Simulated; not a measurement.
# MgF2 (P4_2/mnm): La_Mg, q = +1

One charge state (+1) of a substitutional impurity in MgF2 (P4_2/mnm), run in a cell of 72 host atoms with 1 Mg taken out and 1 La put in.

Method: plane-wave PAW DFT, PBEsol; relaxation and single points of a defect supercell at fixed charge in a uniform background.

### Step 1. Set-up

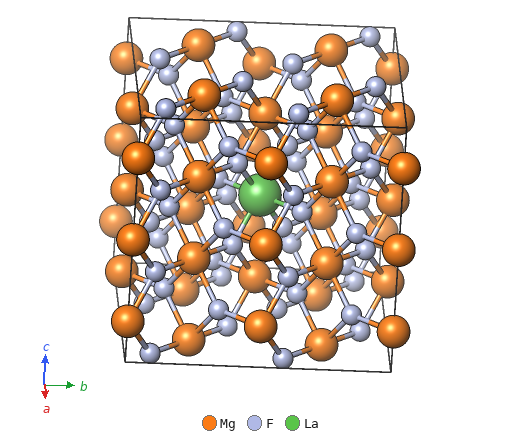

The starting structure, seen slightly off an axis (magnesium orange, fluorine light blue, lanthanum green). Some periodic images of atoms are drawn too.

The cell holds 72 atoms: 23 Mg, 48 F and 1 La. Cell: a = 9.279 Å, b = 9.279 Å, c = 9.191 Å, α = 90.0°, β = 90.0°, γ = 90.0°. It derives from MgF2 (space group P4_2/mnm). Nearest the centre at fractional (0.500, 0.500, 0.667): La68 at 0.00 Å, F15 at 1.99 Å, F71 at 1.99 Å, F28 at 2.00 Å, F54 at 2.00 Å, F34 at 2.00 Å, F48 at 2.00 Å, Mg62 at 3.06 Å. The cell carries charge +1.

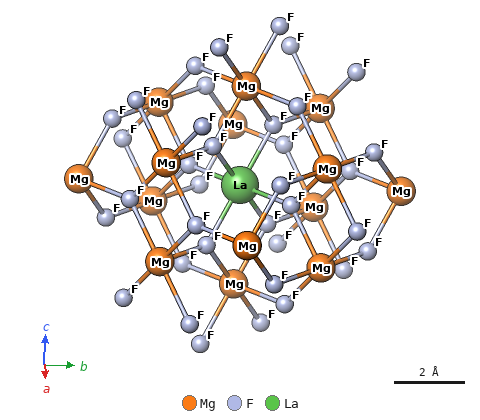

The atoms within 5 Å of the centre.

As a file:

```xyz
72
Lattice="9.2787 0.0000 0.0000 0.0000 9.2787 0.0000 0.0000 0.0000 9.1909" Properties=species:S:1:pos:R:3 pbc="T T T"
Mg    2.3197    2.3197    1.5318
Mg    0.0000    0.0000    0.0000
F     3.2315    3.2315    0.0000
F     3.7276    0.9118    1.5318
F     1.4079    1.4079    0.0000
F     0.9118    3.7276    1.5318
Mg    2.3197    2.3197    4.5955
Mg    0.0000    0.0000    3.0636
F     3.2315    3.2315    3.0636
F     3.7276    0.9118    4.5955
F     1.4079    1.4079    3.0636
F     0.9118    3.7276    4.5955
Mg    2.3197    2.3197    7.6591
Mg    0.0000    0.0000    6.1273
F     3.2315    3.2315    6.1273
F     3.7276    0.9118    7.6591
F     1.4079    1.4079    6.1273
F     0.9118    3.7276    7.6591
Mg    2.3197    6.9591    1.5318
Mg    0.0000    4.6394    0.0000
F     3.2315    7.8709    0.0000
F     3.7276    5.5512    1.5318
F     1.4079    6.0472    0.0000
F     0.9118    8.3669    1.5318
Mg    2.3197    6.9591    4.5955
Mg    0.0000    4.6394    3.0636
F     3.2315    7.8709    3.0636
F     3.7276    5.5512    4.5955
F     1.4079    6.0472    3.0636
F     0.9118    8.3669    4.5955
Mg    2.3197    6.9591    7.6591
Mg    0.0000    4.6394    6.1273
F     3.2315    7.8709    6.1273
F     3.7276    5.5512    7.6591
F     1.4079    6.0472    6.1273
F     0.9118    8.3669    7.6591
Mg    6.9591    2.3197    1.5318
Mg    4.6394    0.0000    0.0000
F     7.8709    3.2315    0.0000
F     8.3669    0.9118    1.5318
F     6.0472    1.4079    0.0000
F     5.5512    3.7276    1.5318
Mg    6.9591    2.3197    4.5955
Mg    4.6394    0.0000    3.0636
F     7.8709    3.2315    3.0636
F     8.3669    0.9118    4.5955
F     6.0472    1.4079    3.0636
F     5.5512    3.7276    4.5955
Mg    6.9591    2.3197    7.6591
Mg    4.6394    0.0000    6.1273
F     7.8709    3.2315    6.1273
F     8.3669    0.9118    7.6591
F     6.0472    1.4079    6.1273
F     5.5512    3.7276    7.6591
Mg    6.9591    6.9591    1.5318
Mg    4.6394    4.6394    0.0000
F     7.8709    7.8709    0.0000
F     8.3669    5.5512    1.5318
F     6.0472    6.0472    0.0000
F     5.5512    8.3669    1.5318
Mg    6.9591    6.9591    4.5955
Mg    4.6394    4.6394    3.0636
F     7.8709    7.8709    3.0636
F     8.3669    5.5512    4.5955
F     6.0472    6.0472    3.0636
F     5.5512    8.3669    4.5955
Mg    6.9591    6.9591    7.6591
La    4.6394    4.6394    6.1273
F     7.8709    7.8709    6.1273
F     8.3669    5.5512    7.6591
F     6.0472    6.0472    6.1273
F     5.5512    8.3669    7.6591
```

Screening for the image-charge correction: ε∞ = (2.03, 2.03, 2.06), ε0 = (5.73, 5.73, 4.84), from a response run on this crystal (DFPT, PBEsol) at that run's own cell.

The cell's shortest repeat is 9.2 Å.

### Step 2. Geometry, PBEsol

Each atom starts 0.05 Å or so off its site in a random direction: a symmetric start keeps its symmetry, and would miss off-centre moves and Jahn–Teller distortions. Forces are taken at one point at (¼, ¼, ¼). The cell holds 1 electron fewer than the neutral one, with a uniform background that keeps it neutral on the whole.

qp1.relax/input.yaml

```yaml
crystal:
  lattice:
    - [4.63936861, 0.0, 0.0]
    - [0.0, 4.63936861, 0.0]
    - [0.0, 0.0, 3.06364118]
  atoms:
    - { symbol: Mg, position: [0.5, 0.5, 0.5] }
    - { symbol: Mg, position: [0.0, 0.0, 0.0] }
    - { symbol: F, position: [0.69653738, 0.69653738, 0.0] }
    - { symbol: F, position: [0.80346262, 0.19653738, 0.5] }
    - { symbol: F, position: [0.30346262, 0.30346262, 0.0] }
    - { symbol: F, position: [0.19653738, 0.80346262, 0.5] }
  supercell: [2, 2, 3]
  defects: [{ substitution: { at: 67, symbol: La } }]
total_charge: 1
basis:
  ecutwfc: 420
  xc_grid: 2
hamiltonian:
  xc: pbesol
  pseudopotentials: { kind: paw, paw: { folder: soft_1 }, xc_functional: pbe }
kpoints:
  mp_grid: { grid: [1, 1, 1], shift: [0.25, 0.25, 0.25] }
scf:
  occupations: { method: fixed }
  max_iter: 80
output:
  forces: true
  charged_corrections: { epsilon: [2.03, 2.03, 2.06], static_epsilon: [5.73, 5.73, 4.84] }
relax:
  f_tol: 0.02
  max_steps: 80
  random_displacement: { amplitude: 0.05, seed: 1278 }
checkpoint:
  write: "../qp1.relax.run"
  compress: false
  write_wavefunctions: true
  write_every: 100000
```

Command:

```
dft run input.yaml --threads 4 --pin off --max-ram 7536MiB --backend cpu --events-out ev --progress --plain --runs-dir out
```

Numbers of over 12 decimals in the logs are rounded to 6 here.

The log of the run:

```text
[... repeated set-up lines and file paths are left out, and long positions are rounded to six places ...]
Engine: dft, aarch64-unknown-linux-gnu
Pseudopotentials: kind: paw
Pseudopotential: Mg, paw, valence charge 10, recommended cutoff 420 eV (normal), soft_1/Mg.paw
Pseudopotential: F, paw, valence charge 7, recommended cutoff 420 eV (normal), soft_1/F.paw
Pseudopotential: La, paw, valence charge 11, recommended cutoff 420 eV (normal), soft_1/La.paw
Functional definition: PBEsol
  exchange = pbesol_x
  correlation = pbesol_c
Crystal: 72 atoms, lattice volume = 791.292 Å³
Basis set: ecut = 420 eV, 15483 PW (Γ), exchange–correlation on 128×128×128 points (8 copies of the dense FFT grid, shifted against one another)
Bands: 360, of which v1, the nominal top of the filled ones, is band 288 counted from 1 (287 counted from 0)
Symmetry: 1 space group operations
k-points: 1
Non-local potential: Mg, projectors of the file, l = 0: 3, l = 1: 2, l = 2: 1
Non-local potential: F, projectors of the file, l = 0: 2, l = 1: 2, l = 2: 1
Non-local potential: La, projectors of the file, l = 0: 3, l = 1: 2, l = 2: 2, l = 3: 3
PAW form: soft (Blöchl's): semilocal exchange-correlation on the pseudo side does not see the compensation charge
PAW frozen core: Mg, regenerated for the run's functional, and the local potential with it (the file was generated under x = pbe(κ = 0.804, μ = 0.219515), c = pbe(β = 0.066725))
PAW frozen core: F, regenerated for the run's functional, and the local potential with it (the file was generated under x = pbe(κ = 0.804, μ = 0.219515), c = pbe(β = 0.066725))
PAW frozen core: La, regenerated for the run's functional, and the local potential with it (the file was generated under x = pbe(κ = 0.804, μ = 0.219515), c = pbe(β = 0.066725))
PAW one-centre angular grid: Mg, 110 points (default); XC on 64 Gauss nodes
PAW one-centre angular grid: F, 110 points (default); XC on 64 Gauss nodes
PAW one-centre angular grid: La, 590 points (default); XC on 64 Gauss nodes
Initial density: superposition of atomic densities (chi_scale 0.1, normalization cell, long waves kept (reshape's long-wave potential 0.16 eV rms))
Initial wavefunctions: pseudopotential atomic-orbital guess
Functional: x = pbesol(κ = 0.804, μ = 0.123457), c = pbesol(β = 0.046)
SCF iter   1: F=—  HF=-88711.044654 eV  |F-HF|=—  |Δ(HF+E_count)|=         —  Δρ=1.22e-1  dr2=9.89e1  ethr=3.10e-3  ⟨swp⟩=4.0  Hψ=1055  notcnv=0  defer=68
preconditioner: auto → Resta (q_TF=auto, 2.588 Å⁻¹)  ε∞=3.3  [insulator: Δε(μ)=0.670 eV  Ē_g=17.156 eV  n_scr=250 (ndim 8)  ℏωp=26.1 eV  f_vac=0.002  ε∞_Penn≈3.3]
SCF iter   2: F=—  HF=-88685.090003 eV  |F-HF|=—  |Δ(HF+E_count)|=    2.60e1  Δρ=5.35e-2  dr2=1.85e1  ethr=3.10e-3  ⟨swp⟩=3.0  Hψ=657  notcnv=0  defer=68
SCF iter   3: F=—  HF=-88681.672089 eV  |F-HF|=—  |Δ(HF+E_count)|=    3.42e0  Δρ=2.39e-2  dr2=4.84e0  ethr=3.10e-3  ⟨swp⟩=2.0  Hψ=583  notcnv=0  defer=68
SCF iter   4: F=—  HF=-88680.625992 eV  |F-HF|=—  |Δ(HF+E_count)|=    1.05e0  Δρ=8.38e-3  dr2=4.57e-1  ethr=8.41e-4  ⟨swp⟩=2.0  Hψ=533  notcnv=0  defer=68
SCF iter   5: F=—  HF=-88680.549550 eV  |F-HF|=—  |Δ(HF+E_count)|=   7.64e-2  Δρ=2.93e-3  dr2=5.34e-2  ethr=7.93e-5  ⟨swp⟩=3.0  Hψ=497  notcnv=0  defer=69
SCF iter   6: F=—  HF=-88680.560458 eV  |F-HF|=—  |Δ(HF+E_count)|=   1.09e-2  Δρ=1.35e-3  dr2=8.26e-3  ethr=9.27e-6  ⟨swp⟩=2.0  Hψ=582  notcnv=0  defer=70
SCF iter   7: F=—  HF=-88680.564807 eV  |F-HF|=—  |Δ(HF+E_count)|=   4.35e-3  Δρ=2.68e-4  dr2=5.95e-4  ethr=1.43e-6  ⟨swp⟩=2.0  Hψ=514  notcnv=0  defer=70
SCF iter   8: F=—  HF=-88680.565499 eV  |F-HF|=—  |Δ(HF+E_count)|=   6.93e-4  Δρ=9.34e-5  dr2=4.88e-5  ethr=1.03e-7  ⟨swp⟩=2.0  Hψ=484  notcnv=0  defer=70
SCF iter   9: F=—  HF=-88680.565538 eV  |F-HF|=—  |Δ(HF+E_count)|=   3.89e-5  Δρ=6.15e-5  dr2=1.69e-5  ethr=1.74e-9  ⟨swp⟩=5.0  Hψ=1137  notcnv=0
SCF iter  10: F=-88680.565538 eV  HF=-88680.565537 eV  |F-HF|=6.10e-7  |Δ(HF+E_count)|=   9.84e-7  Δρ=8.57e-6  dr2=4.61e-7  ethr=1.74e-9  ⟨swp⟩=4.0  Hψ=1069  notcnv=0
SCF 1 converged in 10 iterations: F = -88680.565538 eV  dr2 = 4.61e-7
  greatest PAW one-centre occupation: 1.000 electrons in one spin orbital (limit 2), on the Mg atom at site 24 (counted from 0), in its partial waves of l = 0
relax step   1: F+E_penalty+E_count = -88680.56553793 eV  Δ(F+E_penalty+E_count) = +0.000e0 eV  max|allowed force component| = 7.326e0 eV/Å  Δτ_max = 0.0000 Å  (10 SCF iters, dr2 threshold 1.00e-5 eV, accepted)
[... the SCF cycles and remarks between the steps are left out from here to the last step ...]
relax step   2: F+E_penalty+E_count = -88685.90741765 eV  Δ(F+E_penalty+E_count) = -5.342e0 eV  max|allowed force component| = 1.875e0 eV/Å  Δτ_max = 0.1979 Å  (6 SCF iters, dr2 threshold 1.00e-4 eV, accepted)
relax step   3: F+E_penalty+E_count = -88686.87911986 eV  Δ(F+E_penalty+E_count) = -9.717e-1 eV  max|allowed force component| = 2.546e0 eV/Å  Δτ_max = 0.2000 Å  (6 SCF iters, dr2 threshold 1.00e-4 eV, accepted)
relax step   4: F+E_penalty+E_count = -88687.22800750 eV  Δ(F+E_penalty+E_count) = -3.489e-1 eV  max|allowed force component| = 1.092e-1 eV/Å  Δτ_max = 0.1280 Å  (5 SCF iters, dr2 threshold 1.00e-4 eV, accepted)
relax step   5: F+E_penalty+E_count = -88687.23818634 eV  Δ(F+E_penalty+E_count) = -1.018e-2 eV  max|allowed force component| = 3.129e-2 eV/Å  Δτ_max = 0.0112 Å  (5 SCF iters, dr2 threshold 7.45e-7 eV, accepted)
relax step   6: F+E_penalty+E_count = -88687.24091963 eV  Δ(F+E_penalty+E_count) = -2.733e-3 eV  max|allowed force component| = 4.494e-2 eV/Å  Δτ_max = 0.0477 Å  (7 SCF iters, accepted)
relax step   7: F+E_penalty+E_count = -88687.26317194 eV  Δ(F+E_penalty+E_count) = -2.225e-2 eV  max|allowed force component| = 1.511e-1 eV/Å  Δτ_max = 0.2000 Å  (8 SCF iters, accepted)
relax step   8: F+E_penalty+E_count = -88687.25755865 eV  Δ(F+E_penalty+E_count) = +5.613e-3 eV  max|allowed force component| = 3.418e-1 eV/Å  Δτ_max = 0.1955 Å  (6 SCF iters, dr2 threshold 2.28e-5 eV, rejected (line search))
relax step   9: F+E_penalty+E_count = -88687.30212845 eV  Δ(F+E_penalty+E_count) = -3.896e-2 eV  max|allowed force component| = 6.183e-2 eV/Å  Δτ_max = 0.0978 Å  (8 SCF iters, accepted)
relax step  10: F+E_penalty+E_count = -88687.31223119 eV  Δ(F+E_penalty+E_count) = -1.010e-2 eV  max|allowed force component| = 5.597e-3 eV/Å  Δτ_max = 0.0534 Å  (7 SCF iters, dr2 threshold 6.40e-7 eV, accepted)
iter 1 solved again at ethr=8.70e-12 eV; its pass at ethr=3.10e-3 eV (dr2=5.01e-8 eV) is discarded
SCF iter   1: F=—  HF=-88687.312104 eV  |F-HF|=—  |Δ(HF+E_count)|=         —  Δρ=3.41e-6  dr2=5.12e-8  ethr=8.70e-12  ⟨swp⟩=2.0  Hψ=1069  notcnv=0  defer=65
SCF iter   2: F=—  HF=-88687.312231 eV  |F-HF|=—  |Δ(HF+E_count)|=   1.28e-4  Δρ=1.72e-6  dr2=1.86e-8  ethr=8.70e-12  ⟨swp⟩=4.0  Hψ=1225  notcnv=0
SCF iter   3: F=-88687.312231 eV  HF=-88687.312231 eV  |F-HF|=4.10e-9  |Δ(HF+E_count)|=   8.21e-9  Δρ=9.00e-7  dr2=6.71e-9  ethr=3.22e-12  ⟨swp⟩=2.0  Hψ=872  notcnv=0
SCF 11 converged in 3 iterations: F = -88687.312231 eV  dr2 = 6.71e-9
relax step  11: F+E_penalty+E_count = -88687.31223120 eV  Δ(F+E_penalty+E_count) = -9.066e-9 eV  max|allowed force component| = 5.560e-3 eV/Å  Δτ_max = 0.0000 Å  (3 SCF iters, accepted)
NSCF: frozen V_eff on 1 k-points
the band table was solved once a step of the walk had ended and its energy, with any forces and stress, was formed, with the checks that follow a solve (1479 applications of the Hamiltonian). They found nothing against the state; [...]
SCF converged after 3 iterations
Free energy (F): -88687.312231 eV
Harris-Foulkes:  -88687.312231 eV  (|F-HF|=4.10e-9)
Internal energy: -88687.312231 eV  (E = F + TS)
E sigma→0 (E₀):  -88687.312231 eV
Fermi energy:    2.607568 eV
--- Per-component energies (eV) ---
  E_band       = -9412.576408
  E_kinetic    = 11366.285614
  E_local      = -64981.325515  (includes V_loc(G=0)·N_el)
  E_nonlocal   = 8780.392151
  E_hartree    = 22816.832401
  E_xc         = -4419.971541
  E_vxc        = -5670.429700  (∫ρ·V_xc dr)
  E_paw        = -21512.395253  (= ΣΔE_a)
  E_vpaw       = -4541.194113  (= ΣTr[D̂ρ^β])
  E_aug_tail   = 0.029100  (compensation charges beyond the density's cutoff)
  E_ewald      = -40740.719305
  E_core_change = 3.560117  (= ΣΔE_core)
  E_smearing   = -0.000000  (= −TS)
  E_closure    = -0.000000  (closes the sum)
  E_deformation_potential = 13.399421  (in the stress; not in F)
  Σ components = -88687.312231   (vs F -88687.312231, Δ=0.00e0)
--- Forces (eV/Å), atoms counted from 1 ---
  atom   1  Mg    -0.00028978    -0.00116823     0.00003744
  atom   2  Mg    -0.00030099     0.00009917    -0.00087986
  [... 12 atoms left out ...]
  atom  15  F      0.00243303     0.00111428    -0.00009416
  [... 12 atoms left out ...]
  atom  28  F     -0.00058002    -0.00025377    -0.00076499
  [... 5 atoms left out ...]
  atom  34  F     -0.00038451    -0.00023422     0.00066759
  atom  35  F      0.00227302     0.00044285    -0.00006689
  [... 12 atoms left out ...]
  atom  48  F     -0.00211931     0.00191762     0.00340671
  [... 5 atoms left out ...]
  atom  54  F     -0.00233472     0.00197314    -0.00320779
  [... 1 atom left out ...]
  atom  56  Mg     0.00023343    -0.00047961    -0.00228054
  [... 5 atoms left out ...]
  atom  62  Mg     0.00031431    -0.00044191     0.00232780
  [... 5 atoms left out ...]
  atom  68  La    -0.00402752     0.00556106     0.00041645
  [... 2 atoms left out ...]
  atom  71  F     -0.00026802    -0.00305555    -0.00016111
  [... 1 atom left out ...]
  max |Σ_I F_I| component: 8.48e-5 eV/Å
--- Charged-cell corrections in eV (Makov–Payne, q = +1.000 e, ε = [5.730, 5.730, 4.840]) ---
  F (periodic)     = -88687.312231  (uncorrected; the corrections below are reported, never added to it)
  E_corr1          = +0.406973  (monopole, q²α_M/2ε̄L, of the cell on which ε is isotropic)
  F Makov-Payne    = -88686.905258  (F + E_corr1; no measured alignment; for a localised charge, not one spread in a band: unchecked)
  no potential alignment in this run, which stands beside a crystal: run the host's input off dft write-host-input, and read the two finished runs by dft place-levels (neither reads a slab, a wire or a sheet, whose cell leaves a vacuum)
--- Band table (eV) ---
  k-point 0: bands = ["-68.0040", "-68.0034", "-67.8258", "-67.8248", [... 352 left out ...] "17.7956", "17.8664", "18.0054", "18.0253"]
--- Relaxed structure (11 steps of the walk, 10 accepted, 0 SCFs on fresh bases) ---
  F+E_penalty+E_count = -88687.31223120 eV   max|allowed force component| = 5.560e-3 eV/Å
  atoms:
    - { symbol: Mg, position: [0.252479, 0.249253, 0.166566] }
    - { symbol: Mg, position: [-0.001415, 0.000604, 0.002548] }
    [... 12 atoms left out ...]
    - { symbol: F, position: [0.340275, 0.324084, 0.666571] }
    [... 12 atoms left out ...]
    - { symbol: F, position: [0.387360, 0.612258, 0.453017] }
    [... 5 atoms left out ...]
    - { symbol: F, position: [0.387387, 0.612280, 0.880114] }
    - { symbol: F, position: [0.175635, 0.636776, 0.666573] }
    [... 12 atoms left out ...]
    - { symbol: F, position: [0.597963, 0.401275, 0.488831] }
    [... 5 atoms left out ...]
    - { symbol: F, position: [0.597980, 0.401288, 0.844301] }
    [... 1 atom left out ...]
    - { symbol: Mg, position: [0.504149, 0.495145, 0.012228] }
    [... 5 atoms left out ...]
    - { symbol: Mg, position: [0.504140, 0.495138, 0.320906] }
    [... 5 atoms left out ...]
    - { symbol: La, position: [0.468988, 0.529923, 0.666564] }
    [... 2 atoms left out ...]
    - { symbol: F, position: [0.674789, 0.658900, 0.666581] }
    [... 1 atom left out ...]
```

Run time: 2.5 min. Hardware: 4 threads of Arm Neoverse V1, shared host; peak memory 1.8 GiB.

Relaxation path:

```
step  energy less that of the first step (eV)  largest force component (eV/Å)
   1                                   0.0000                          7.3264
   2                                  -5.3419                          1.8755
   3                                  -6.3136                          2.5463
   4                                  -6.6625                          0.1092
   5                                  -6.6726                          0.0313
   6                                  -6.6754                          0.0449
   7                                  -6.6976                          0.1511
   8                                  -6.6920                          0.3418
   9                                  -6.7366                          0.0618
  10                                  -6.7467                          0.0056
  11                                  -6.7467                          0.0056
```

Relaxation step 8 was tried and not accepted.

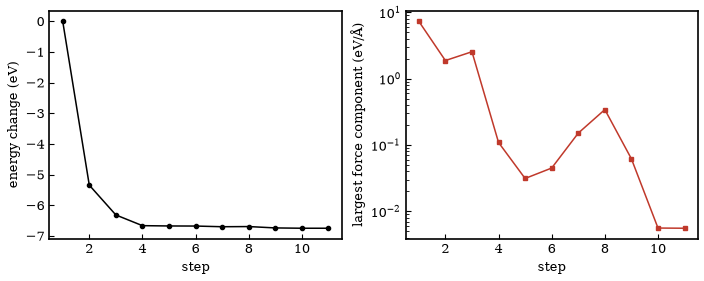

Energy and largest force along the relaxation.

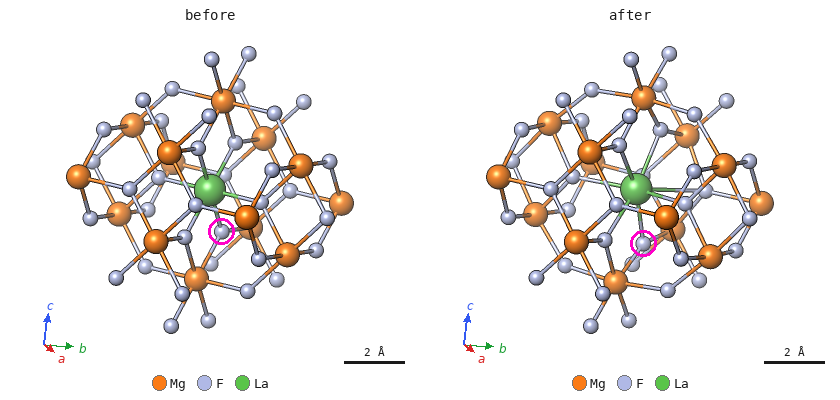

Before and after: the atoms that start within 5 Å of the centre. F28, which moves most, is ringed if it is among them.

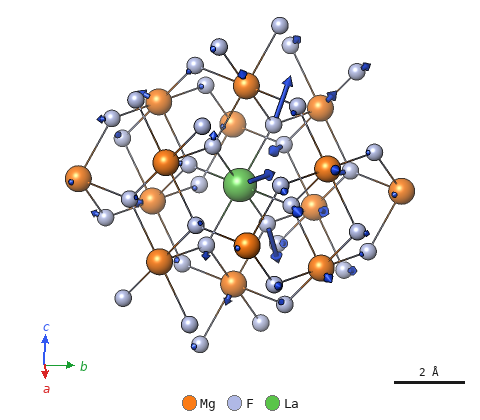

Displacements in the relaxation from the typed sites near the centre, exaggerated, the mean shift taken out; the longest in the cell stands for 0.47 Å.

The atoms that moved most (Å, from the sites as typed, ahead of the random displacement, the mean shift of all atoms taken out):

```
atom      dx      dy      dz  length
 F28  -0.132   0.135  -0.431   0.470
 F34  -0.131   0.135   0.431   0.470
La68  -0.286   0.283   0.000   0.402
 F35   0.224  -0.133   0.000   0.260
 F33   0.131  -0.220   0.000   0.256
 F15  -0.072  -0.219   0.000   0.231
 F71   0.216   0.072   0.000   0.227
Mg25  -0.103   0.104  -0.082   0.167
```

The largest force component ends at 0.0056 eV/Å, within the tolerance of 0.02 eV/Å. The energy fell by 6.75 eV, counted from the randomly displaced start.

Neighbours of La68 at the end:

```
atom  distance (Å)
 F28         2.238
 F34         2.238
 F15         2.253
 F71         2.254
 F48         2.351
 F54         2.351
 F35         2.897
 F33         2.902
```

(Continued in part 2 of 2.)

[Logs are printed without paths, hosts, clocks, repeated set-up lines and the standing remarks that a program may print on its own settings, such as how far it seeks lower states.]

[Hosts, paths, dates, database ids (printed as entryN), source tags and the programs' standing remarks are cut or masked in the printed files.]

[A defect's name tells the site on which it was built; relaxed atoms can leave that site.]

[For some hosts the program warned that the k-mesh of the response run may be too coarse for force constants and the static dielectric constant; such warnings are not shown here.]
